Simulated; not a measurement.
## Field-gradient calculation of Na2C2O5 (part 1 of 2)

System: Na2C2O5 (P2₁, 18 atoms in the cell).
Method: DFT, r2SCAN, plane-wave PAW, default files, scalar-relativistic, no spin polarisation.

It belongs to a series of runs on one base structure; here: functional r2SCAN at the relaxed positions. Figures and captions count atoms from 1; the log counts them from 0 in places.

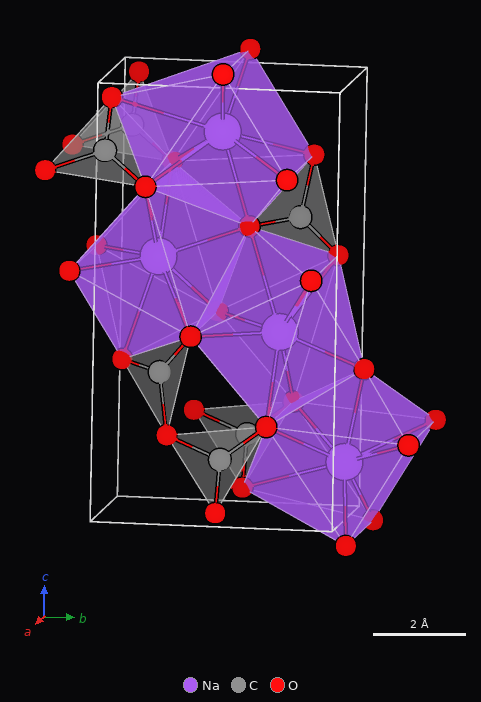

Figure 1. The structure as given in the input (polyhedral view of the cell of the calculation, seen slightly off an axis; polyhedra are completed across the faces of the cell).

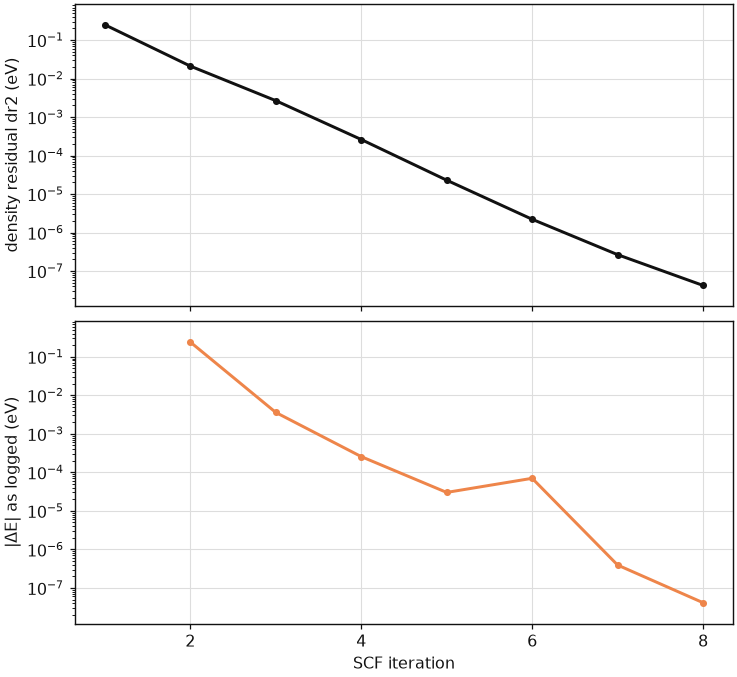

Figure 2. Convergence of the self-consistent field: density residual dr2 and size of the energy change against the SCF iteration. The residual falls at every step.

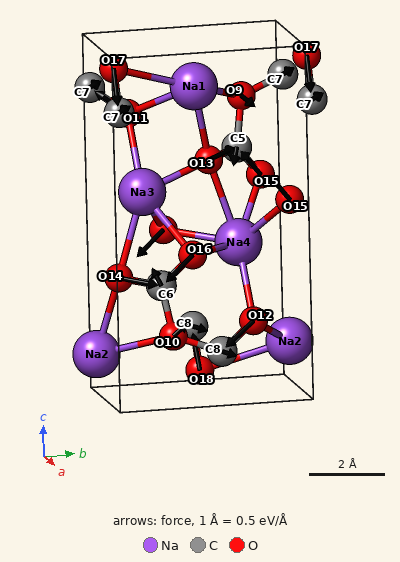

Figure 3. Forces on the atoms as black arrows (ball-and-stick view of the cell of the calculation, seen slightly off an axis; atoms are numbered from 1 in the order of the input); the smallest are left out. The largest act on O13, O14 (0.58 eV/Å); O11, O12 (0.55 eV/Å); O15, O16, O17, O18 (0.54 eV/Å); C5, C6 (0.29 eV/Å), among others. The geometry is not a stationary point of this energy.

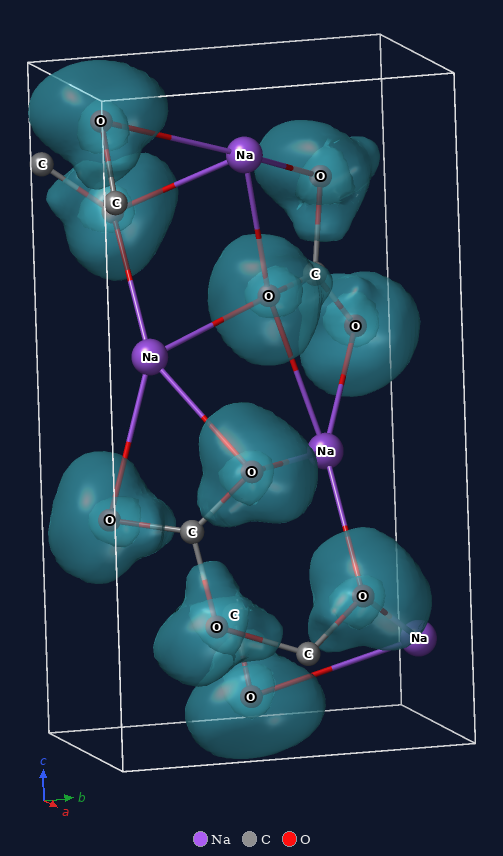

Figure 4. Isosurface of the electron localisation function at 0.7 (cyan), seen slightly off an axis. Core shells and regions of very low density are left out. Sticks mark near contacts. The outline is the cell set on symmetry axes. Along the contacts the grid gives the following. C–O (1.23 Å): the ELF peaks at about 0.85 between the atoms (inside overlapping PAW spheres, so only a guide); a double or triple bond. Na–O (2.11 Å): the ELF is about 0.10 at the midpoint (two separate closed shells). The fields are those of the smooth PAW valence density.

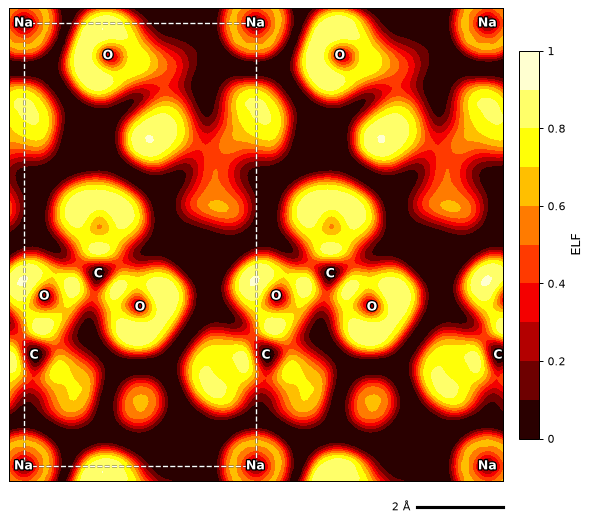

Figure 5. Electron localisation function on the (101) plane of the conventional cell. The section cuts through Na, C and O sites. C–O (1.24 Å): the ELF peaks at about 0.85 between the atoms (inside overlapping PAW spheres, so only a guide); a multiple bond by its length, whose ELF region spreads away from the axis. C–O (1.40 Å): the ELF peaks at about 0.85 between the atoms (a shared but strongly polarised pair). The strong features right at Na lie inside the PAW spheres (semicore, d or f shells) and say nothing about bonding.

The input that produced these results follows, with the program's output.

## Input file
```yaml
crystal:
  lattice:
    - [2.9064, 0.0, 0.0]
    - [0.0, 5.4219, 0.0]
    - [-0.8426020985, 0.0, 9.6503848687]
  atoms:
    - { symbol: Na, position: [0.6231468013, 0.4768981892, 0.8780187323] }
    - { symbol: Na, position: [0.3768531987, 0.9768981892, 0.1219812677] }
    - { symbol: Na, position: [0.5288581498, 0.2105118768, 0.5823232906] }
    - { symbol: Na, position: [0.4711418502, 0.7105118768, 0.4176767094] }
    - { symbol: C, position: [0.1861635545, 0.755861324, 0.6639551129] }
    - { symbol: C, position: [0.8138364455, 0.255861324, 0.3360448871] }
    - { symbol: C, position: [0.9884738399, 0.0328435919, 0.8460393639] }
    - { symbol: C, position: [0.0115261601, 0.5328435919, 0.1539606361] }
    - { symbol: O, position: [0.0972612324, 0.7988496503, 0.8021452172] }
    - { symbol: O, position: [0.9027387676, 0.2988496503, 0.1978547828] }
    - { symbol: O, position: [0.077132032, 0.2117326254, 0.7725062382] }
    - { symbol: O, position: [0.922867968, 0.7117326254, 0.2274937618] }
    - { symbol: O, position: [0.4299573882, 0.573235286, 0.6528053087] }
    - { symbol: O, position: [0.5700426118, 0.073235286, 0.3471946913] }
    - { symbol: O, position: [0.0287813124, 0.8983088619, 0.5711133996] }
    - { symbol: O, position: [0.9712186876, 0.3983088619, 0.4288866004] }
    - { symbol: O, position: [0.8092104811, 0.0368585945, 0.9573576142] }
    - { symbol: O, position: [0.1907895189, 0.5368585945, 0.0426423858] }
kpoints:
  mp_grid: { grid: [7, 4, 2] }
scf:
  occupations: { method: fermi_dirac, width: 0.02 }
hamiltonian:
  xc: r2scan
  pseudopotentials: { kind: paw }
output:
  forces: true
  stress: true
  populations: true
  efg:
    quadrupole_moments_barn: { Na: 0.104, O: -0.02558 }
    contact_densities: true
  write_density: true
  write_potential: true
  elf: true
  volumetric_format: npy
```

Run as:
```bash
dft run input.yaml --threads 2 --pin off --max-ram 5120MiB --backend cpu --events-out ev --progress --plain --runs-dir out
```

## Output
```
Engine: dft, aarch64-unknown-linux-gnu
Pseudopotentials: kind: paw
Pseudopotential: Na, paw, valence charge 9, recommended cutoff 500 eV (meta_gga), Na.paw
Pseudopotential: C, paw, valence charge 4, recommended cutoff 500 eV (meta_gga), C.paw
Pseudopotential: O, paw, valence charge 6, recommended cutoff 500 eV (meta_gga), O.paw
Functional definition: r2SCAN
  parameter k0 = 0.174
  parameter k1 = 0.065
  parameter a1 = 4.9479
  exchange = r2scan_x(k0 = k0, k1 = k1, a1 = a1)
  correlation = r2scan_c
Crystal: 18 atoms, lattice volume = 152.073 Å³
Basis set: ecut = 500 eV, 3885 PW (Γ), exchange–correlation on 96×160×288 points (64 copies of the dense FFT grid, shifted against one another)
Bands: 74, of which v1, the nominal top of the filled ones, is band 56 counted from 1 (55 counted from 0)
Symmetry: 2 space group operations
Space group: P21 (ITA 4), of the structure as read, at distance tolerance 5.3e-5 Å
k-points: 24 of 56 (time reversal used)
Non-local potential: Na, projectors of the file, l = 0: 3, l = 1: 2, l = 2: 1
Non-local potential: C, projectors of the file, l = 0: 2, l = 1: 2, l = 2: 1
Non-local potential: O, projectors of the file, l = 0: 2, l = 1: 2, l = 2: 1
PAW form: soft (Blöchl's): semilocal exchange-correlation on the pseudo side does not see the compensation charge
PAW frozen core: Na, regenerated for the run's functional (the file was generated under x = pbe(κ = 0.804, μ = 0.2195149727645171), c = pbe(β = 0.06672455060314922))
PAW frozen core: C, regenerated for the run's functional (the file was generated under x = pbe(κ = 0.804, μ = 0.2195149727645171), c = pbe(β = 0.06672455060314922))
PAW frozen core: O, regenerated for the run's functional (the file was generated under x = pbe(κ = 0.804, μ = 0.2195149727645171), c = pbe(β = 0.06672455060314922))
PAW one-centre angular grid: Na, 302 points (default); XC on 339 of its mesh's 2595 points in the sphere
PAW one-centre angular grid: C, 302 points (default); XC on 239 of its mesh's 2573 points in the sphere
PAW one-centre angular grid: O, 302 points (default); XC on 160 Gauss nodes
Initial density: superposition of atomic densities (neutral atoms: chi_scale 0, normalization atom), corrected by the library's trained network
Initial wavefunctions: pseudopotential atomic-orbital guess
Functional: x = r2scan, c = r2scan; τ floored in thin density (d = 2e-4 eV/Å³)
SCF iter   1: F=—  HF=-12649.342340 eV  |F-HF|=—  |Δ(HF+E_count)|=         —  Δρ=1.37e-2  dr2=2.50e-1  dr2_τ=2.11e0  ethr=1.77e-3  ⟨swp⟩=6.0  Hψ=7443  notcnv=0  defer=104
preconditioner: auto → Resta (q_TF=auto, 2.593 Å⁻¹)  ε∞=2.8  [insulator: Δε(μ)=5.338 eV  Ē_g=23.008 eV  σ=0.020 eV  W_gap=1.00  n_scr=46 (ndim 8)  ℏωp=30.7 eV  f_vac=0.017  D(μ)=0.00/eV (n_scr^D=0)  ε∞_Penn≈2.8]
SCF iter   2: F=—  HF=-12649.583343 eV  |F-HF|=—  |Δ(HF+E_count)|=   2.41e-1  Δρ=5.94e-3  dr2=2.11e-2  dr2_τ=8.66e-3  ethr=2.23e-4  ⟨swp⟩=2.0  Hψ=3260  notcnv=0  defer=324
SCF iter   3: F=—  HF=-12649.579754 eV  |F-HF|=—  |Δ(HF+E_count)|=   3.59e-3  Δρ=1.93e-3  dr2=2.67e-3  dr2_τ=4.63e-4  ethr=1.88e-5  ⟨swp⟩=2.7  Hψ=2808  notcnv=0  defer=324
SCF iter   4: F=—  HF=-12649.579497 eV  |F-HF|=—  |Δ(HF+E_count)|=   2.56e-4  Δρ=6.07e-4  dr2=2.61e-4  dr2_τ=4.52e-5  ethr=2.38e-6  ⟨swp⟩=2.2  Hψ=2359  notcnv=0  defer=324
SCF iter   5: F=—  HF=-12649.579527 eV  |F-HF|=—  |Δ(HF+E_count)|=   3.01e-5  Δρ=1.44e-4  dr2=2.29e-5  dr2_τ=5.17e-6  ethr=2.33e-7  ⟨swp⟩=2.0  Hψ=2700  notcnv=0  defer=324
SCF iter   6: F=—  HF=-12649.579597 eV  |F-HF|=—  |Δ(HF+E_count)|=   7.00e-5  Δρ=4.50e-5  dr2=2.21e-6  dr2_τ=3.70e-7  ethr=2.04e-8  ⟨swp⟩=2.0  Hψ=2591  notcnv=0  defer=324
SCF iter   7: F=—  HF=-12649.579598 eV  |F-HF|=—  |Δ(HF+E_count)|=   3.92e-7  Δρ=1.68e-5  dr2=2.66e-7  dr2_τ=4.31e-8  ethr=1.97e-9  ⟨swp⟩=2.0  Hψ=2688  notcnv=0  defer=324
SCF iter   8: F=-12649.579598 eV  HF=-12649.579598 eV  |F-HF|=2.69e-8  |Δ(HF+E_count)|=   4.13e-8  Δρ=5.82e-6  dr2=4.22e-8  dr2_τ=7.03e-9  ethr=8.93e-11  ⟨swp⟩=18.0  Hψ=14608  notcnv=0
SCF 1 converged in 8 iterations: F = -12649.579598 eV  dr2 = 4.22e-8
  greatest PAW one-centre occupation: 1.000 electrons in one spin orbital (limit 2), on the Na atom at site 3 (counted from 0), in its partial waves of l = 0
SCF converged after 8 iterations
Free energy (F): -12649.579598 eV
Harris-Foulkes:  -12649.579598 eV  (|F-HF|=2.69e-8)
Internal energy: -12649.579598 eV  (E = F + TS)
E sigma→0 (E₀):  -12649.579598 eV
Fermi energy:    7.811507 eV
--- Per-component energies (eV) ---
  E_band       = -983.288876
  E_kinetic    = 2643.521590
  E_local      = -8118.189235  (includes V_loc(G=0)·N_el)
  E_nonlocal   = 1052.296318
  E_hartree    = 2748.737725
  E_xc         = -1073.552336
  E_vxc        = -1547.179455  (∫ρ·V_xc dr)
  E_paw        = -3080.611385  (= ΣΔE_a)
  E_vpaw       = -615.140562  (= ΣTr[D̂ρ^β])
  E_aug_tail   = 0.010383  (compensation charges beyond the density's cutoff)
  E_vtau       = 103.913833  (kinetic-family band-sum trace: ∫τ·v_τ [+ j·A + Jᵃ·Aᵃ] dr)
  E_ewald      = -6821.269084
  E_core_change = -0.523573  (= ΣΔE_core)
  E_smearing   = -0.000000  (= −TS)
  E_closure    = -0.000000  (closes the sum)
  Σ components = -12649.579598   (vs F -12649.579598, Δ=0.00e0)
--- Forces (eV/Å), atoms counted from 1 ---
  atom   1  Na    -0.00992767    -0.00159518    -0.03214508
  atom   2  Na     0.00992767    -0.00159518     0.03214508
  atom   3  Na    -0.00550360     0.01447786    -0.02682846
  atom   4  Na     0.00550360     0.01447786     0.02682846
  atom   5  C      0.15105048    -0.09061992    -0.22440358
  atom   6  C     -0.15105048    -0.09061992     0.22440358
  atom   7  C     -0.08577590     0.19317126     0.06186887
  atom   8  C      0.08577590     0.19317126    -0.06186887
  atom   9  O     -0.00552609     0.20344108    -0.17855935
  atom  10  O      0.00552609     0.20344108     0.17855935
  atom  11  O     -0.13307069    -0.43271416     0.31297564
  atom  12  O      0.13307069    -0.43271416    -0.31297564
  atom  13  O     -0.34239873     0.46612276     0.05247452
  atom  14  O      0.34239873     0.46612276    -0.05247452
  atom  15  O      0.15603482    -0.33283663     0.39933989
  atom  16  O     -0.15603482    -0.33283663    -0.39933989
  atom  17  O      0.27949469    -0.01966562    -0.45859184
  atom  18  O     -0.27949469    -0.01966562     0.45859184
  max |Σ_I F_I| component: 4.37e-4 eV/Å
--- Stress (GPa, compression-positive) ---
       20.668895      -0.000000       0.665023
       -0.000000      18.717577      -0.000000
        0.665022      -0.000000      17.723449
  P = ⅓ Tr σ = 19.0366 GPa (190.366 kbar)
```

Time and hardware: the run behind this (18 atoms in its input) took 72 s (wall time) on 2 threads of Arm Neoverse N1, with a peak memory of 0.76 GiB. The host was shared, so the time is rough. The program was a development build.
